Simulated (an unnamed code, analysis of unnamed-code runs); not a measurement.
# V_As (site 1) in monolayer As2S3: energy, spin and levels, part 2 of 3

Question: what does V_As (site 1) cost in monolayer As2S3, which spin state does it take, and where do its states lie against the vacuum level? Model: a cell of 40 host atoms with 1 As taken out, with vacuum above and below.

unnamed code; plane-wave PAW DFT, PBE; supercells relaxed in a periodic cell with vacuum, the primitive cell and the final single points with the Coulomb interaction cut along the normal.

So far. Step 4 (Band edges against the vacuum level): The band edges were searched for over the zone, on the density of this mesh. The valence top lies 5.77 eV and the conduction bottom 3.48 eV below the vacuum level: a gap of 2.29 eV.

## 5. Relaxing the neutral defect

Level of this step: plane-wave PAW DFT, PBE, fully periodic cell with vacuum; relaxation of a defect in a monolayer at fixed charge, a uniform background where charged (unnamed code).

Atoms start from random displacements, so no symmetry is imposed. The relaxation runs in a plain periodic cell, 17 Å high against 32 Å with the cut-off, with 14 Å between the perfect sheet and its image; that is cheaper, but a defect with a dipole feels the field of its images there. The electron count is odd, and the moment is held at 1 μB.

Contents of q0_M1.relax/input.yaml:

```yaml
crystal:
  lattice:
    - [18.18153848, 0.0139452, 0.0]
    - [-0.00948043, 11.84510691, 0.0]
    - [0.0, 0.0, 17.0]
  atoms:
    - { symbol: As, position: [-0.00083247, 0.00169922, 0.54605935] }
    - { symbol: As, position: [0.07495809, 0.25034008, 0.45323908] }
    - { symbol: As, position: [0.32486748, 0.01933139, 0.4535295] }
    - { symbol: As, position: [0.24908094, 0.26790591, 0.546233] }
    - { symbol: S, position: [0.19468452, 0.29662628, 0.4262302] }
    - { symbol: S, position: [0.10758155, 0.07747979, 0.50085782] }
    - { symbol: S, position: [0.35758676, 0.19202851, 0.50134426] }
    - { symbol: S, position: [0.05171849, 0.33022099, 0.57354329] }
    - { symbol: S, position: [0.30170074, 0.43931386, 0.57378722] }
    - { symbol: S, position: [0.44450175, 0.47292411, 0.42621278] }
    - { symbol: As, position: [-0.00083247, 0.50169922, 0.54605935] }
    - { symbol: As, position: [0.07495809, 0.75034008, 0.45323908] }
    - { symbol: As, position: [0.32486748, 0.51933139, 0.4535295] }
    - { symbol: As, position: [0.24908094, 0.76790591, 0.546233] }
    - { symbol: S, position: [0.19468452, 0.79662628, 0.4262302] }
    - { symbol: S, position: [0.10758155, 0.57747979, 0.50085782] }
    - { symbol: S, position: [0.35758676, 0.69202851, 0.50134426] }
    - { symbol: S, position: [0.05171849, 0.83022099, 0.57354329] }
    - { symbol: S, position: [0.30170074, 0.93931386, 0.57378722] }
    - { symbol: S, position: [0.44450175, 0.97292411, 0.42621278] }
    - { symbol: As, position: [0.49916753, 0.00169922, 0.54605935] }
    - { symbol: As, position: [0.57495809, 0.25034008, 0.45323908] }
    - { symbol: As, position: [0.82486748, 0.01933139, 0.4535295] }
    - { symbol: As, position: [0.74908094, 0.26790591, 0.546233] }
    - { symbol: S, position: [0.69468452, 0.29662628, 0.4262302] }
    - { symbol: S, position: [0.60758155, 0.07747979, 0.50085782] }
    - { symbol: S, position: [0.85758676, 0.19202851, 0.50134426] }
    - { symbol: S, position: [0.55171849, 0.33022099, 0.57354329] }
    - { symbol: S, position: [0.80170074, 0.43931386, 0.57378722] }
    - { symbol: S, position: [0.94450175, 0.47292411, 0.42621278] }
    - { symbol: As, position: [0.57495809, 0.75034008, 0.45323908] }
    - { symbol: As, position: [0.82486748, 0.51933139, 0.4535295] }
    - { symbol: As, position: [0.74908094, 0.76790591, 0.546233] }
    - { symbol: S, position: [0.69468452, 0.79662628, 0.4262302] }
    - { symbol: S, position: [0.60758155, 0.57747979, 0.50085782] }
    - { symbol: S, position: [0.85758676, 0.69202851, 0.50134426] }
    - { symbol: S, position: [0.55171849, 0.83022099, 0.57354329] }
    - { symbol: S, position: [0.80170074, 0.93931386, 0.57378722] }
    - { symbol: S, position: [0.94450175, 0.97292411, 0.42621278] }
basis:
  ecutwfc: 420
  xc_grid: 2
hamiltonian:
  xc: pbe
kpoints:
  mp_grid: { grid: [1, 1, 1] }
magnetization:
  spin_polarized: true
  initial_magnetization: 1
  spin_locking: { lock_magnetization: hard }
scf:
  occupations: { method: fixed }
  max_iter: 80
output:
  forces: true
relax:
  f_tol: 0.03
  max_steps: 80
  random_displacement: { amplitude: 0.05, seed: 142 }
```

On the command line:

```
$ dft run input.yaml --threads 4 --pin off --max-ram 9420MiB --backend cpu --events-out ev --progress --plain --runs-dir out
```

Numbers of over 12 decimals in the logs are rounded to 6 here.

What it wrote:

```text
[...]
Crystal: 39 atoms, lattice volume = 3661.161 Å³
Basis set: ecut = 420 eV, 71603 PW (Γ), exchange–correlation on 250×160×240 points (8 copies of the dense FFT grid, shifted against one another)
Bands: 224, of which v1, the nominal top of the filled ones, is band 185 counted from 1 (184 counted from 0)
Symmetry: 1 space group operations
k-points: 1
[...]
Starting moments: Σ|m| = 1 μB on 39 of 39 sites
[...]
SCF iter   1: F=—  HF=-94498.078255 eV  |F-HF|=—  |Δ(HF+E_count)|=         —  Δρ=1.04e-2 (↑1.04e-2 ↓1.01e-2)  dr2=2.25e1  dr2_m=6.15e-2  M=1.000 μB ∫|m|=1.031 μB  β_m=0.30  ethr=3.10e-3  ⟨swp⟩=5.0  Hψ=1426  notcnv=0  defer=60
[...]
spin=Collinear: Resta preconditioning applied to the charge; magnetization (m = ρ↑ − ρ↓) channel mixes plain (no charge-response kernel on spin).
SCF iter   2: F=—  HF=-94493.841766 eV  |F-HF|=—  |Δ(HF+E_count)|=    4.24e0  Δρ=7.13e-3 (↑6.89e-3 ↓7.13e-3)  dr2=1.19e1  dr2_m=6.99e-2  M=1.000 μB ∫|m|=1.056 μB  β_m=0.37  ethr=3.10e-3  ⟨swp⟩=2.5  Hψ=616  notcnv=0  defer=70
[...]
SCF iter  26: F=-94492.823307 eV  HF=-94492.823308 eV  |F-HF|=7.76e-7  |Δ(HF+E_count)|=   4.11e-7  Δρ=2.73e-6 (↑2.73e-6 ↓2.38e-6)  dr2=1.12e-6  dr2_m=1.53e-7  M=1.000 μB ∫|m|=2.401 μB  ethr=3.72e-10  ⟨swp⟩=3.0  Hψ=990  notcnv=0
SCF 1 converged in 26 iterations: F = -94492.823307 eV  dr2 = 1.12e-6
[...]
relax step   1: F+E_penalty+E_count = -94492.82330724 eV  Δ(F+E_penalty+E_count) = +0.000e0 eV  max|allowed force component| = 1.042e0 eV/Å  Δτ_max = 0.0000 Å  (26 SCF iters, dr2 threshold 2.25e-5 eV, accepted)
[...]
relax step   2: F+E_penalty+E_count = -94493.43393846 eV  Δ(F+E_penalty+E_count) = -6.106e-1 eV  max|allowed force component| = 6.728e-1 eV/Å  Δτ_max = 0.1948 Å  (14 SCF iters, dr2 threshold 6.79e-5 eV, accepted)
relax step   3: F+E_penalty+E_count = -94493.83144744 eV  Δ(F+E_penalty+E_count) = -3.975e-1 eV  max|allowed force component| = 8.875e-1 eV/Å  Δτ_max = 0.1936 Å  (15 SCF iters, dr2 threshold 2.83e-5 eV, accepted)
relax step   4: F+E_penalty+E_count = -94494.29977706 eV  Δ(F+E_penalty+E_count) = -4.683e-1 eV  max|allowed force component| = 1.578e0 eV/Å  Δτ_max = 0.1928 Å  (10 SCF iters, dr2 threshold 1.00e-4 eV, accepted)
relax step   5: F+E_penalty+E_count = -94494.77441351 eV  Δ(F+E_penalty+E_count) = -4.746e-1 eV  max|allowed force component| = 7.951e-1 eV/Å  Δτ_max = 0.1949 Å  (8 SCF iters, dr2 threshold 1.00e-4 eV, accepted)
relax step   6: F+E_penalty+E_count = -94494.97338289 eV  Δ(F+E_penalty+E_count) = -1.990e-1 eV  max|allowed force component| = 2.956e-1 eV/Å  Δτ_max = 0.1919 Å  (8 SCF iters, dr2 threshold 1.00e-4 eV, accepted)
relax step   7: F+E_penalty+E_count = -94495.06838385 eV  Δ(F+E_penalty+E_count) = -9.500e-2 eV  max|allowed force component| = 3.663e-1 eV/Å  Δτ_max = 0.2000 Å  (9 SCF iters, dr2 threshold 1.21e-5 eV, accepted)
relax step   8: F+E_penalty+E_count = -94495.14842749 eV  Δ(F+E_penalty+E_count) = -8.004e-2 eV  max|allowed force component| = 2.842e-1 eV/Å  Δτ_max = 0.1951 Å  (8 SCF iters, dr2 threshold 1.85e-5 eV, accepted)
relax step   9: F+E_penalty+E_count = -94495.21254272 eV  Δ(F+E_penalty+E_count) = -6.412e-2 eV  max|allowed force component| = 1.744e-1 eV/Å  Δτ_max = 0.1927 Å  (8 SCF iters, dr2 threshold 4.86e-5 eV, accepted)
relax step  10: F+E_penalty+E_count = -94495.26162052 eV  Δ(F+E_penalty+E_count) = -4.908e-2 eV  max|allowed force component| = 2.105e-1 eV/Å  Δτ_max = 0.1914 Å  (9 SCF iters, dr2 threshold 1.15e-5 eV, accepted)
relax step  11: F+E_penalty+E_count = -94495.29548150 eV  Δ(F+E_penalty+E_count) = -3.386e-2 eV  max|allowed force component| = 1.925e-1 eV/Å  Δτ_max = 0.1998 Å  (9 SCF iters, dr2 threshold 1.67e-5 eV, accepted)
relax step  12: F+E_penalty+E_count = -94495.32424363 eV  Δ(F+E_penalty+E_count) = -2.876e-2 eV  max|allowed force component| = 2.111e-1 eV/Å  Δτ_max = 0.1935 Å  (8 SCF iters, dr2 threshold 3.10e-5 eV, accepted)
relax step  13: F+E_penalty+E_count = -94495.32935478 eV  Δ(F+E_penalty+E_count) = -5.111e-3 eV  max|allowed force component| = 2.612e-1 eV/Å  Δτ_max = 0.2000 Å  (9 SCF iters, dr2 threshold 3.73e-5 eV, accepted)
relax step  14: F+E_penalty+E_count = -94495.33915807 eV  Δ(F+E_penalty+E_count) = -9.803e-3 eV  max|allowed force component| = 1.715e-1 eV/Å  Δτ_max = 0.1480 Å  (8 SCF iters, dr2 threshold 6.82e-5 eV, accepted)
relax step  15: F+E_penalty+E_count = -94495.31546428 eV  Δ(F+E_penalty+E_count) = +2.369e-2 eV  max|allowed force component| = 4.640e-1 eV/Å  Δτ_max = 0.1691 Å  (9 SCF iters, dr2 threshold 1.27e-5 eV, rejected (line search))
relax step  16: F+E_penalty+E_count = -94495.36432678 eV  Δ(F+E_penalty+E_count) = -2.517e-2 eV  max|allowed force component| = 8.802e-2 eV/Å  Δτ_max = 0.0826 Å  (11 SCF iters, accepted)
relax step  17: F+E_penalty+E_count = -94495.36214817 eV  Δ(F+E_penalty+E_count) = +2.179e-3 eV  max|allowed force component| = 1.546e-1 eV/Å  Δτ_max = 0.1000 Å  (9 SCF iters, dr2 threshold 2.04e-6 eV, rejected (line search))
relax step  18: F+E_penalty+E_count = -94495.36117501 eV  Δ(F+E_penalty+E_count) = +3.152e-3 eV  max|allowed force component| = 1.166e-1 eV/Å  Δτ_max = 0.0500 Å  (11 SCF iters, rejected (line search))
relax step  19: F+E_penalty+E_count = -94495.36712171 eV  Δ(F+E_penalty+E_count) = -2.795e-3 eV  max|allowed force component| = 1.096e-2 eV/Å  Δτ_max = 0.0250 Å  (11 SCF iters, accepted)
relax step  20: F+E_penalty+E_count = -94495.36842671 eV  Δ(F+E_penalty+E_count) = -1.305e-3 eV  max|allowed force component| = 4.441e-2 eV/Å  Δτ_max = 0.0471 Å  (10 SCF iters, accepted)
relax step  21: F+E_penalty+E_count = -94495.36912489 eV  Δ(F+E_penalty+E_count) = -6.982e-4 eV  max|allowed force component| = 6.837e-2 eV/Å  Δτ_max = 0.0322 Å  (9 SCF iters, accepted)
relax step  22: F+E_penalty+E_count = -94495.37015619 eV  Δ(F+E_penalty+E_count) = -1.031e-3 eV  max|allowed force component| = 6.636e-2 eV/Å  Δτ_max = 0.0283 Å  (6 SCF iters, dr2 threshold 4.67e-6 eV, accepted)
relax step  23: F+E_penalty+E_count = -94495.37136745 eV  Δ(F+E_penalty+E_count) = -1.211e-3 eV  max|allowed force component| = 3.773e-2 eV/Å  Δτ_max = 0.0592 Å  (7 SCF iters, dr2 threshold 4.15e-6 eV, accepted)
[...]
relax step  24: F+E_penalty+E_count = -94495.37180067 eV  Δ(F+E_penalty+E_count) = -4.332e-4 eV  max|allowed force component| = 2.375e-2 eV/Å  Δτ_max = 0.0278 Å  (9 SCF iters, accepted)
SCF converged after 9 iterations
Stability checked in part: among states of this total moment the steps that led to this state did not find it unstable. No probe was made; neither looks for a lower state of another moment (fixed_total_moment; see scf.lower_state_search)
Magnetization: 1.0000 μB (185.0000 up, 184.0000 down)
Absolute magnetization: 1.1268 μB (∫|ρ↑−ρ↓|, with the PAW one-centre terms)
[...]
Per-site moments (μB) at R_I (Å): [(-3.7064477454554384e-5, 0.944223), (-1.2522604505301434e-5, 0.942863), (0.000155091, 0.943893), [... 36 left out ...]
Free energy (F): -94495.371801 eV
[...]
Internal energy: -94495.371801 eV  (E = F + TS)
E sigma→0 (E₀):  -94495.371801 eV
Fermi energy:    -2.776301 (↑ -2.776301, ↓ -3.109425) eV
[...]
--- Forces (eV/Å), atoms counted from 1 ---
  atom   1  As     0.00888496    -0.00375777     0.00342225
  atom   2  As     0.00149459    -0.01391966     0.00879946
  atom   3  As     0.01562220     0.00882628     0.00432572
  atom   4  As     0.00472328     0.01456399     0.00192069
  atom   5  S      0.00079072     0.00130594    -0.00073843
  atom   6  S     -0.00309639     0.00284689    -0.00425433
  atom   7  S     -0.01179691    -0.00894321    -0.00610286
  atom   8  S     -0.00278382     0.00888567    -0.00992784
  atom   9  S     -0.01490895    -0.01965859    -0.00535896
  atom  10  S      0.00857095     0.00962712    -0.01088555
  atom  11  As     0.00284046     0.00439667    -0.00129374
  atom  12  As     0.00262302    -0.00602930     0.00259434
  atom  13  As    -0.00126628     0.02023652     0.01372078
  atom  14  As     0.02374655     0.00606154    -0.01888856
  atom  15  S     -0.00721718    -0.00605851     0.01444566
  atom  16  S     -0.01161230     0.00052634     0.00364914
  atom  17  S     -0.02365775    -0.00843943    -0.00074637
  atom  18  S     -0.00145086     0.00656613    -0.00663676
  atom  19  S      0.00025287    -0.00960780    -0.00225645
  atom  20  S     -0.00528737    -0.00089188    -0.00581674
  atom  21  As     0.00167038     0.01169805     0.01059349
  atom  22  As     0.00402201     0.00967268    -0.00335115
  atom  23  As     0.00047690    -0.00695067    -0.00200214
  atom  24  As     0.00239606    -0.00492874    -0.00847387
[...]
atom  32  As     0.00730020     0.00073181     0.00480735
  atom  33  As     0.00369128    -0.00149254    -0.00459639
  atom  34  S     -0.01691959     0.00038705     0.00398650
  atom  35  S      0.00510192    -0.01827784     0.01031313
  atom  36  S      0.00004933     0.00256103     0.00588169
  atom  37  S      0.00099024    -0.00604541    -0.01938215
  atom  38  S     -0.00050306     0.00286973     0.00407421
  atom  39  S     -0.00205613    -0.00071353     0.00013804
  max |Σ_I F_I| component: 2.64e-6 eV/Å
--- Relaxed structure (24 steps of the walk, 21 accepted, 0 SCFs on fresh bases) ---
  F+E_penalty+E_count = -94495.37180067 eV   max|allowed force component| = 2.375e-2 eV/Å
  atoms:
    - { symbol: As, position: [0.003694, 0.012383, 0.555114] }
    - { symbol: As, position: [0.080262, 0.258627, 0.456144] }
    - { symbol: As, position: [0.319460, 0.040015, 0.474256] }
    - { symbol: As, position: [0.245610, 0.291794, 0.564644] }
    - { symbol: S, position: [0.201789, 0.307894, 0.439256] }
    - { symbol: S, position: [0.110863, 0.084113, 0.503789] }
    - { symbol: S, position: [0.354440, 0.202325, 0.538004] }
    - { symbol: S, position: [0.046306, 0.332402, 0.574958] }
    - { symbol: S, position: [0.304154, 0.462661, 0.586626] }
    - { symbol: S, position: [0.482986, 0.487700, 0.460936] }
    - { symbol: As, position: [-0.009481, 0.501688, 0.544422] }
    - { symbol: As, position: [0.077496, 0.758142, 0.466437] }
    - { symbol: As, position: [0.350251, 0.515314, 0.468093] }
    - { symbol: As, position: [0.260029, 0.760523, 0.552607] }
    - { symbol: S, position: [0.198475, 0.793949, 0.437360] }
    - { symbol: S, position: [0.102027, 0.580880, 0.513952] }
    - { symbol: S, position: [0.368578, 0.698756, 0.496888] }
    - { symbol: S, position: [0.056609, 0.841581, 0.585702] }
    - { symbol: S, position: [0.308378, 0.932837, 0.586073] }
    - { symbol: S, position: [0.434125, 1.001515, 0.425692] }
    - { symbol: As, position: [0.519678, 0.037639, 0.522673] }
    - { symbol: As, position: [0.591368, 0.232434, 0.394818] }
    - { symbol: As, position: [0.822483, 0.010950, 0.462359] }
    - { symbol: As, position: [0.733933, 0.269773, 0.522857] }
    - { symbol: S, position: [0.713606, 0.287125, 0.391197] }
    - { symbol: S, position: [0.615224, 0.049851, 0.436172] }
    - { symbol: S, position: [0.846093, 0.179911, 0.522170] }
    - { symbol: S, position: [0.551467, 0.290930, 0.511757] }
    - { symbol: S, position: [0.787871, 0.440568, 0.554295] }
    - { symbol: S, position: [0.945852, 0.466753, 0.420664] }
    - { symbol: As, position: [0.558230, 0.751218, 0.462408] }
    - { symbol: As, position: [0.824309, 0.514710, 0.436011] }
    - { symbol: As, position: [0.748135, 0.740958, 0.547819] }
    - { symbol: S, position: [0.681612, 0.749920, 0.433235] }
    - { symbol: S, position: [0.539928, 0.587285, 0.537244] }
    - { symbol: S, position: [0.854118, 0.688194, 0.485728] }
    - { symbol: S, position: [0.549027, 0.859252, 0.571207] }
    - { symbol: S, position: [0.790404, 0.919218, 0.576069] }
    - { symbol: S, position: [0.944792, 0.973982, 0.439157] }
```

It took 18 min on 4 threads of Arm Neoverse V1, shared host; peak memory 4.5 GiB; 72 min of CPU time.

In the next tables energies count from the displaced start, and moves from the positions in the input.

The steps of the relaxation (22 of 24):

| step | energy less that of the first step (eV) | largest force component (eV/Å) |
| --- | --- | --- |
| 1 | 0.0000 | 1.0421 |
| 2 | -0.6106 | 0.6728 |
| 3 | -1.0081 | 0.8875 |
| 4 | -1.4765 | 1.5782 |
| 5 | -1.9511 | 0.7951 |
| 6 | -2.1501 | 0.2956 |
| 8 | -2.3251 | 0.2842 |
| 9 | -2.3892 | 0.1744 |
| 10 | -2.4383 | 0.2105 |
| 11 | -2.4722 | 0.1925 |
| 12 | -2.5009 | 0.2111 |
| 13 | -2.5060 | 0.2612 |
| 14 | -2.5159 | 0.1715 |
| 15 | -2.4922 | 0.4640 |
| 16 | -2.5410 | 0.0880 |
| 17 | -2.5388 | 0.1546 |
| 19 | -2.5438 | 0.0110 |
| 20 | -2.5451 | 0.0444 |
| 21 | -2.5458 | 0.0684 |
| 22 | -2.5468 | 0.0664 |
| 23 | -2.5481 | 0.0377 |
| 24 | -2.5485 | 0.0237 |

Relaxation steps 15, 17, 18 were tried and not accepted.

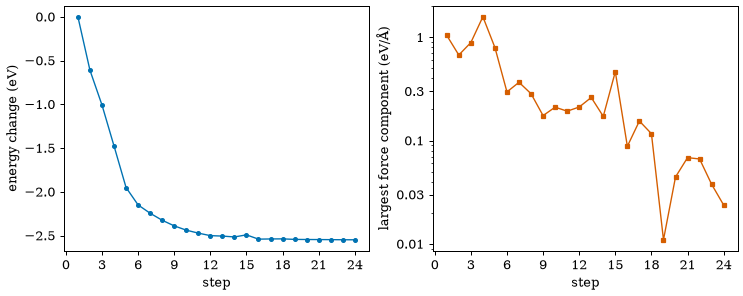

Energy and largest force along the relaxation.

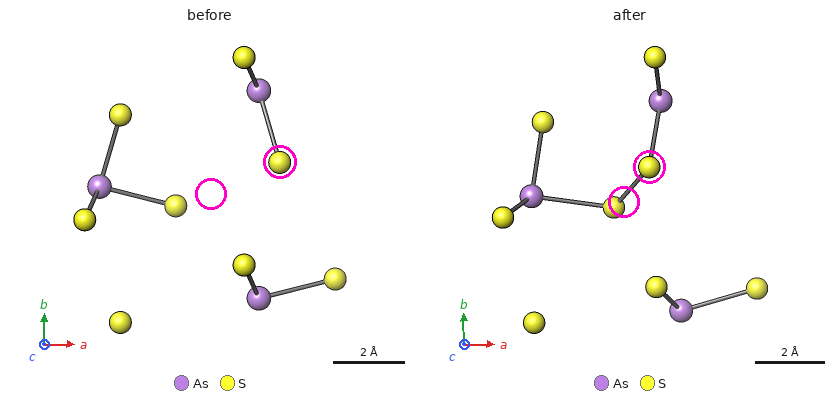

Before and after: the atoms that start within 5 Å of the centre. S35, which moves most, is ringed if it is among them. A ring with no atom in it marks the empty centre. Bonds to atoms that aren't drawn are left out.

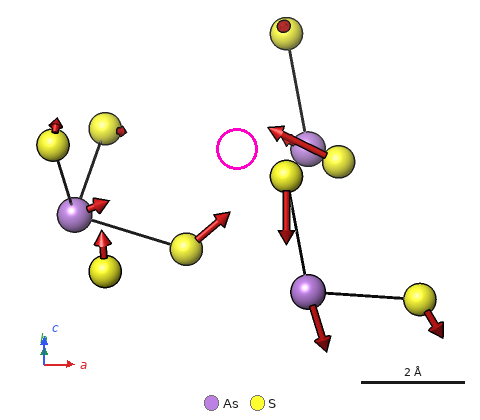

Displacements in the relaxation from the typed sites near the centre, scaled, the mean shift taken out; the longest in the cell stands for 1.38 Å. A ring marks the centre wherever it is empty. Bonds to atoms that aren't drawn are left out.

The atoms that moved most (Å, from the sites as typed, ahead of the random displacement, the mean shift of all atoms taken out):

| atom | dx | dy | dz | length |
| --- | --- | --- | --- | --- |
| S35 | -1.225 | 0.107 | 0.618 | 1.377 |
| S26 | 0.144 | -0.335 | -1.100 | 1.159 |
| S28 | 0.000 | -0.473 | -1.051 | 1.152 |
| As22 | 0.303 | -0.220 | -0.993 | 1.062 |
| S10 | 0.704 | 0.168 | 0.590 | 0.934 |
| S25 | 0.349 | -0.120 | -0.596 | 0.701 |
| As21 | 0.377 | 0.418 | -0.398 | 0.690 |
| S7 | -0.053 | 0.114 | 0.623 | 0.635 |

Final coordinates:

```xyz
39
Lattice="18.1815 0.0139 0.0000 -0.0095 11.8451 0.0000 0.0000 0.0000 17.0000" Properties=species:S:1:pos:R:3
As    0.0670    0.1467    9.4369
As    1.4568    3.0646    7.7544
As    5.8079    0.4784    8.0624
As    4.4628    3.4598    9.5989
S     3.6659    3.6499    7.4674
S     2.0149    0.9979    8.5644
S     6.4424    2.4015    9.1461
S     0.8388    3.9380    9.7743
S     5.5256    5.4845    9.9726
S     8.7768    5.7836    7.8359
As   -0.1771    5.9424    9.2552
As    1.4018    8.9814    7.9294
As    6.3632    6.1088    7.9576
As    4.7205    9.0121    9.3943
S     3.6010    9.4072    7.4351
S     1.8495    6.8820    8.7372
S     6.6947    8.2820    8.4471
S     1.0213    9.9694    9.9569
S     5.5979   11.0539    9.9632
S     7.8836   11.8691    7.2368
As    9.4482    0.4531    8.8854
As   10.7498    2.7615    6.7119
As   14.9539    0.1412    7.8601
As   13.3415    3.2057    8.8886
S    12.9717    3.4110    6.6503
S    11.1852    0.5991    7.4149
S    15.3816    2.1429    8.8769
S    10.0238    3.4538    8.6999
S    14.3205    5.2296    9.4230
S    17.1926    5.5419    7.1513
As   10.1424    8.9060    7.8609
As   14.9823    6.1083    7.4122
As   13.5952    8.7872    9.3129
S    12.3857    8.8924    7.3650
S     9.8112    6.9640    9.1332
S    15.5226    8.1636    8.2574
S     9.9740   10.1856    9.7105
S    14.3621   10.8993    9.7932
S    17.1685   11.5501    7.4657
```

The atoms nearest to the centre after the run:

| atom | distance (Å) |
| --- | --- |
| S35 | 1.265 |
| S10 | 1.486 |
| S28 | 2.734 |
| As13 | 3.019 |
| S17 | 3.433 |
| As31 | 3.451 |
| S9 | 3.642 |
| S37 | 4.352 |

Among the atoms that came to bonding distance: S10–S35 2.04 Å (from 3.45).

With the common shift of the atoms taken out, the largest displacement is 1.38 Å, and the sheet with its defect is 0.81 Å thicker than the perfect one.

(Part 2 of 3 ends here.)

[Logs are printed without paths, hosts, clocks, repeated set-up lines and the standing remarks that a program may print on its own settings, such as how far it seeks lower states.]

[Hosts, paths, dates, database ids (printed as entryN), source tags and the programs' standing remarks are cut or masked in the printed files.]

[Maps of the electrostatic potential energy from the unnamed code leave out the sawtooth potential of an applied field or a dipole correction, so their vacuum need not be flat.]
